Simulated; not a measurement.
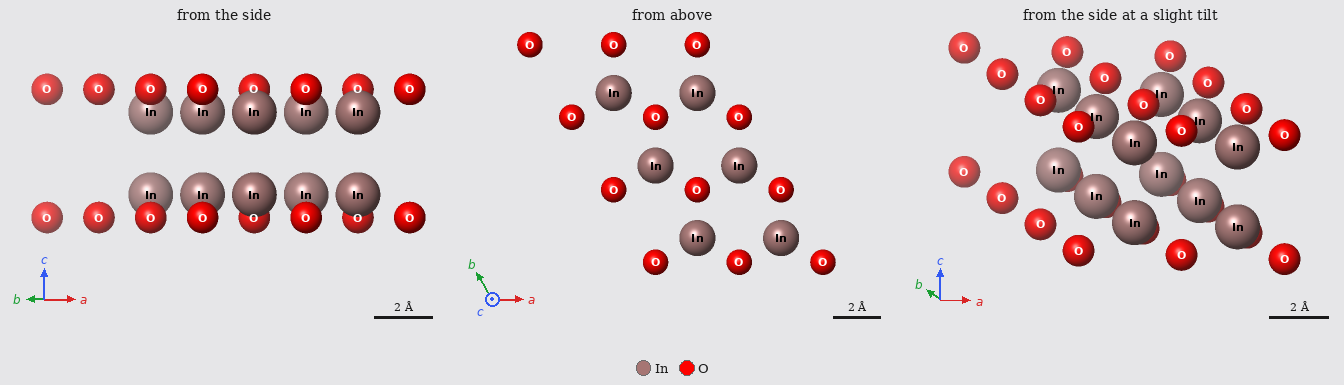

A spheres-only picture of a periodic slab, seen from the side, from above and from the side at a slight tilt. The surface normal points up in side views; the vacuum is left out. 2×3 cells are drawn in the plane, with atoms at the edges repeated.

The cell holds 2 In, 2 O.

### What is exposed at the top and at the bottom?

The top face ends in O, the bottom face in O. The two faces are alike.

### How thick is it?

About 4.4 Å from the lowest to the highest atom.

### Name the atomic layers in order from the top face down.

Four planes: O / In / In / O.

The initial geometry was a structure listed in the Materials Project. The cell was then strained or its atoms displaced on purpose. A calculation with the program used it as input.

At this level of theory the run's own cell isn't at rest (stretched, at -4 GPa and forces up to 0.8 eV/Å), so its distances can differ from those at equilibrium, the more so the softer the solid.

Cost: the PBEsol single point behind this (4 atoms in its input) took 14 s (wall time) on one thread of Intel Xeon Platinum 8259CL (Skylake/Cascade Lake), with a peak memory of 0.48 GiB. The host was shared with other jobs. The program was a development build.
